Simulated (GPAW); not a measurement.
**Dielectric function and optical constants of BaF2 (Frankdicksonite)**

Wanted: where BaF2 (Frankdicksonite) starts to absorb, how strongly, and its refractive index.

Main program and level: GPAW 26.7.0; DFT, LDA, plane-wave PAW (GPAW data sets), scalar-relativistic, RPA, optical limit.

**1. Set-up**

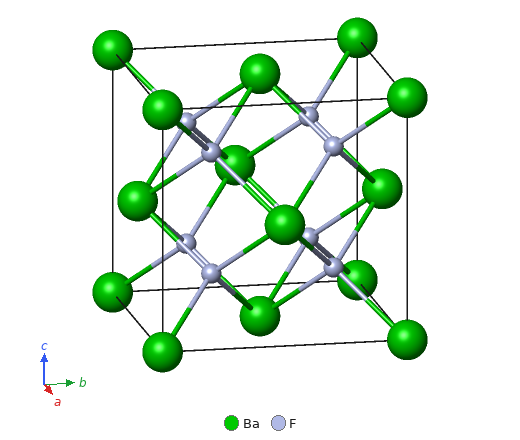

The cell as given, slightly off an axis (barium green, fluorine light blue). This picture shows the conventional cell, with its axes. Some periodic images of atoms are drawn too.

Structure file:

```xyz
3
Lattice="0.0000 3.1000 3.1000 3.1000 0.0000 3.1000 3.1000 3.1000 0.0000" Properties=species:S:1:pos:R:3 pbc="T T T"
Ba    0.0000    0.0000    0.0000
F     4.6501    4.6501    4.6501
F     1.5500    1.5500    1.5500
```

**2. Dielectric function, RPA**

Local fields let the induced charge screen the field inside the cell, which as a rule lowers ε, most along directions where the density is uneven.

Contents of df.py:

```python
from gpaw.response.df import DielectricFunction

df = DielectricFunction('full.gpw', frequencies={'type': 'nonlinear', 'domega0': 0.03, 'omega2': 8},
                        ecut=50,
                        eta=0.15,
                        nbands=41,
                        txt='df.txt')
for direction in ['x', 'z']:
    df.get_dielectric_function(xc='RPA', direction=direction, filename=f'df_{direction}.csv')
```

Started as:

```sh
$ OMP_NUM_THREADS=1 python df.py
```

Log:

```text
Using integrator: PointIntegrator
NonLinearFrequencyDescriptor(from 0.000 to 59.487 eV, 487 points)
Nonperiodic BCs:  [False False False]
Using integrator: PointIntegrator
NonLinearFrequencyDescriptor(from 0.000 to 59.487 eV, 487 points)
Nonperiodic BCs:  [False False False]

Calculating chi0 body with:
    Ground state adapter containing:
    Number of spins: 1
    Number of kpoints: 512
    Number of irreducible kpoints: 29
    Number of completely occupied states: 12
    Number of partially occupied states: 12

    Linear response parametrization:
    q_c: [0.0, 0.0, 0.0]
    Number of frequency points: 487
    Planewave cutoff: 50.0
    Number of bands: 41
    Number of planewaves: 59
    Broadening (eta): 0.15

Integrating chi0 body.

Symmetries of q_c:
    Direct symmetries (Uq -> q): 48
    Indirect symmetries (TUq -> q): 0
In total 48 allowed symmetries.

29 groups of equivalent kpoints. 94.3359375% reduction.

Integral kind: spectral function

Calculating chi0 optical extensions with:
    Ground state adapter containing:
    Number of spins: 1
    Number of kpoints: 512
    Number of irreducible kpoints: 29
    Number of completely occupied states: 12
    Number of partially occupied states: 12

    Linear response parametrization:
    Number of frequency points: 487
    Planewave cutoff: 50.0
    Number of bands: 41
    Number of planewaves: 59
    Broadening (eta): 0.15
Integrating chi0 head and wings.

Symmetries of q_c:
    Direct symmetries (Uq -> q): 48
    Indirect symmetries (TUq -> q): 0
In total 48 allowed symmetries.

29 groups of equivalent kpoints. 94.3359375% reduction.

Integral kind: spectral function wings
```

Elapsed: 11 s, on 1 thread of Arm Neoverse V1, shared host; peak memory 0.3 GiB.

Read-outs, printed or worked out from the files:

- electronic dielectric constant ε∞, mean over x, y and z (by symmetry where fewer were run): 2.300
- main peak of Im epsilon, first axis: 9.684 eV

Some rows of df_x.csv (energy; Re and Im without local fields; Re and Im with them):

```text
0.000000, 2.523564, -0.000000, 2.300335, -0.000000
0.429336, 2.525539, 0.001384, 2.302032, 0.001189
0.878195, 2.531875, 0.002864, 2.307480, 0.002462
1.347938, 2.543352, 0.004490, 2.317352, 0.003864
1.840057, 2.561040, 0.006332, 2.332581, 0.005455
2.356191, 2.586439, 0.008494, 2.354480, 0.007330
2.898142, 2.621726, 0.011140, 2.384965, 0.009635
3.467895, 2.670193, 0.014547, 2.426948, 0.012621
4.067647, 2.737125, 0.019230, 2.485135, 0.016753
4.699832, 2.831799, 0.026295, 2.567843, 0.023039
5.367152, 2.973055, 0.038755, 2.692101, 0.034239
6.072622, 3.213147, 0.071686, 2.905666, 0.064317
6.819608, 3.655641, 0.417972, 3.303464, 0.385242
7.611886, 3.792901, 0.945975, 3.411063, 0.864955
8.453705, 4.129152, 1.170189, 3.670366, 1.011408
9.349861, 4.270263, 3.204253, 3.785350, 3.028878
10.305790, 1.859645, 3.427677, 1.632238, 3.019820
11.327680, 1.335258, 1.608635, 1.061544, 1.454483
12.422601, 0.718249, 1.478461, 0.421734, 1.439114
13.598673, 1.880648, 0.613176, 1.314849, 0.560337
```

The Im ε, E ∥ x or z has structure finer than the step of the table below, so its rows give means over 0.5 eV, whole bins alone (the curve runs from 0 to 14.0 eV). Peaks (eV: height): 9.68: 3.95, 11.87: 2.35.

Values under the direct gap are tails of Lorentzian lines. Table of Im ε, E ∥ x or z by photon energy; means over each step:

| photon energy (eV) | Im ε, E ∥ x or z |
| --- | --- |
| 0.5 | 0.00139 |
| 1.0 | 0.00282 |
| 1.5 | 0.00435 |
| 2.0 | 0.00602 |
| 2.5 | 0.00792 |
| 3.0 | 0.0101 |
| 3.5 | 0.0128 |
| 4.0 | 0.0163 |
| 4.5 | 0.0208 |
| 5.0 | 0.0274 |
| 5.5 | 0.0380 |
| 6.0 | 0.0611 |
| 6.5 | 0.160 |
| 7.0 | 0.411 |
| 7.5 | 0.718 |
| 8.0 | 0.969 |
| 8.5 | 1.18 |
| 9.0 | 1.83 |
| 9.5 | 3.40 |
| 10.0 | 3.14 |
| 10.5 | 2.88 |
| 11.0 | 1.88 |
| 11.5 | 1.66 |
| 12.0 | 2.10 |
| 12.5 | 1.35 |
| 13.0 | 0.725 |
| 13.5 | 0.568 |

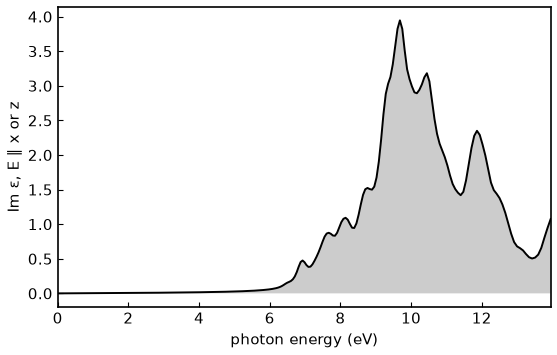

Im ε, E ∥ x or z against photon energy.

Table of Re ε, E ∥ x or z by photon energy:

| photon energy (eV) | Re ε, E ∥ x or z |
| --- | --- |
| 0 | 2.30 |
| 1 | 2.31 |
| 2 | 2.34 |
| 3 | 2.39 |
| 4 | 2.48 |
| 5 | 2.62 |
| 6 | 2.88 |
| 7 | 3.18 |
| 8 | 3.47 |
| 9 | 4.01 |
| 10 | 1.70 |
| 11 | 0.708 |
| 12 | 0.623 |
| 13 | 0.625 |

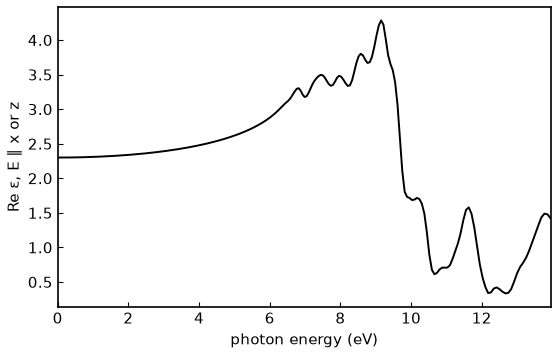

Re ε, E ∥ x or z, plotted against photon energy.

The Im ε, E ∥ x or z has structure finer than the step of the table below, so its rows give means over 1 eV, whole bins alone (the curve runs from 0 to 14.0 eV). Peaks (eV: height): without local fields 9.7: 4.35, 11.9: 2.57; with local fields 9.7: 3.95, 11.9: 2.35.

Values under the direct gap are tails of Lorentzian lines. The Im ε, E ∥ x or z by photon energy; means over each step:

| photon energy (eV) | without local fields | with local fields |
| --- | --- | --- |
| 1 | 0.00329 | 0.00283 |
| 2 | 0.00701 | 0.00605 |
| 3 | 0.0118 | 0.0102 |
| 4 | 0.0188 | 0.0164 |
| 5 | 0.0317 | 0.0279 |
| 6 | 0.0780 | 0.0703 |
| 7 | 0.441 | 0.404 |
| 8 | 1.05 | 0.944 |
| 9 | 2.20 | 2.02 |
| 10 | 3.64 | 3.28 |
| 11 | 2.18 | 1.97 |
| 12 | 2.03 | 1.88 |
| 13 | 0.838 | 0.798 |

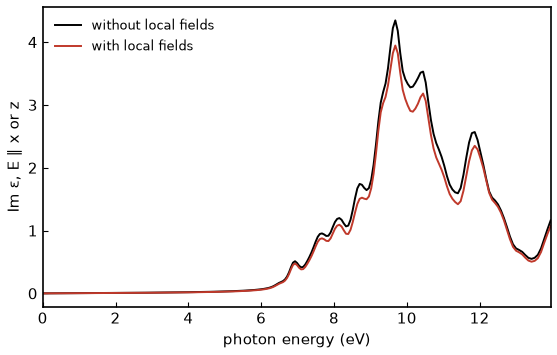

Im ε, E ∥ x or z against photon energy.

The reflectivity at normal incidence, E ∥ x or z has structure finer than the step of the table below, so its rows give means over 1 eV, whole bins alone (the curve runs from 0 to 14.0 eV). Peaks (eV: height): 9.7: 19.9, 10.5: 18.9, 12.1: 15.5.

Table of reflectivity at normal incidence, E ∥ x or z by photon energy; means over each step:

| photon energy (eV) | reflectivity at normal incidence, E ∥ x or z (%) |
| --- | --- |
| 1 | 4.26 |
| 2 | 4.38 |
| 3 | 4.61 |
| 4 | 4.98 |
| 5 | 5.59 |
| 6 | 6.74 |
| 7 | 8.60 |
| 8 | 9.90 |
| 9 | 14.0 |
| 10 | 17.5 |
| 11 | 12.6 |
| 12 | 12.9 |
| 13 | 5.95 |

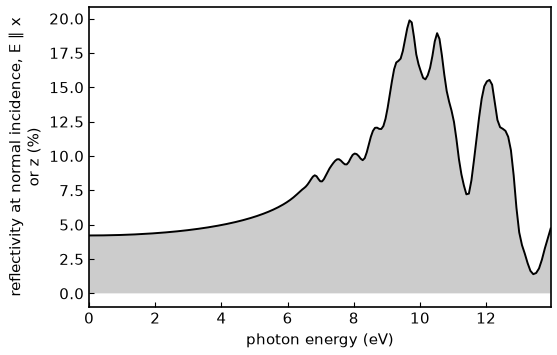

Reflectivity at normal incidence, E ∥ x or z, plotted against photon energy.

The loss function −Im 1/ε at q → 0, E ∥ x or z has structure finer than the step of the table below, so its rows give means over 1 eV, whole bins alone (the curve runs from 0 to 14.0 eV). Peaks (eV: height): 11.2: 0.494, 12.8: 0.957.

Values under the direct gap are tails of Lorentzian lines. Loss function −Im 1/ε at q → 0, E ∥ x or z against energy loss; means over each step:

| energy loss (eV) | loss function −Im 1/ε at q → 0, E ∥ x or z |
| --- | --- |
| 1 | 5.3e-4 |
| 2 | 0.00110 |
| 3 | 0.00178 |
| 4 | 0.00266 |
| 5 | 0.00403 |
| 6 | 0.00815 |
| 7 | 0.0359 |
| 8 | 0.0743 |
| 9 | 0.100 |
| 10 | 0.230 |
| 11 | 0.422 |
| 12 | 0.455 |
| 13 | 0.688 |

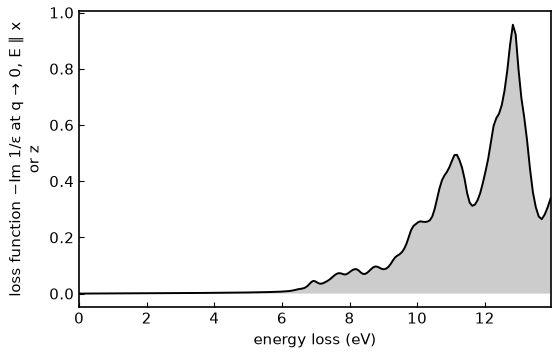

Loss function −Im 1/ε at q → 0, E ∥ x or z against energy loss.

From ε follow the optical constants at some laser and lamp lines:

| wavelength (nm) | n | k | R (%) | 1/α |
| --- | --- | --- | --- | --- |
| 1550 | 1.52 | 0.001 | 4.2 | 167 µm |
| 1064 | 1.52 | 0.001 | 4.3 | 78 µm |
| 800 | 1.52 | 0.001 | 4.3 | 43 µm |
| 405 | 1.55 | 0.003 | 4.6 | 9.6 µm |
| 365 | 1.56 | 0.004 | 4.7 | 7.4 µm |
| 248 | 1.62 | 0.008 | 5.6 | 2.3 µm |
| 193 | 1.75 | 0.038 | 7.5 | 409 nm |

Below the direct gap, k and the depth come from the tails of the Lorentzian lines, not from transitions.

Rows near the edge hang on the gap, which this functional as a rule makes too small, and phonon-assisted absorption is left out.

**3. Summary of results**

| Property | Result |
| --- | --- |
| electronic dielectric constant ε∞, mean over x, y and z (by symmetry where fewer were run) (RPA) | 2.30 |
| main peak of Im epsilon, first axis | 9.68 eV |

At this level (LDA, RPA) BaF2 has ε∞ = 2.30 and n = 1.52 at 1550 nm, and Im ε peaks at 9.7 eV. Local fields change the static value along x from 2.52 to 2.30 (-9 %). Distinct maxima of Im ε, read by a parabola through the highest points, lie at 9.68 eV (3.9), 10.44 eV (3.2) and 11.87 eV (2.3). Excitons and phonon-assisted transitions are missing; LDA gaps are as a rule too small, which pulls the onset down and ε∞ up. Spin-orbit coupling is left out although heavy atoms are present. The sum runs over mesh points, so small or evenly spaced maxima can still be ripples of the mesh. In this version of GPAW the matrix elements of the optical limit are incomplete, which can lower ε − 1 by up to a tenth where first-row anions or d states rule, and shift it by more in d metals.

[Machine, clock and banner lines and Python warnings are left out of the logs.]

[Logs are printed without paths, hosts, clocks, repeated set-up lines and the standing remarks that a program may print on its own settings, such as how far it seeks lower states.]

[Hosts, paths, dates, database ids (printed as entryN), source tags and the programs' standing remarks are cut or masked in the printed files.]
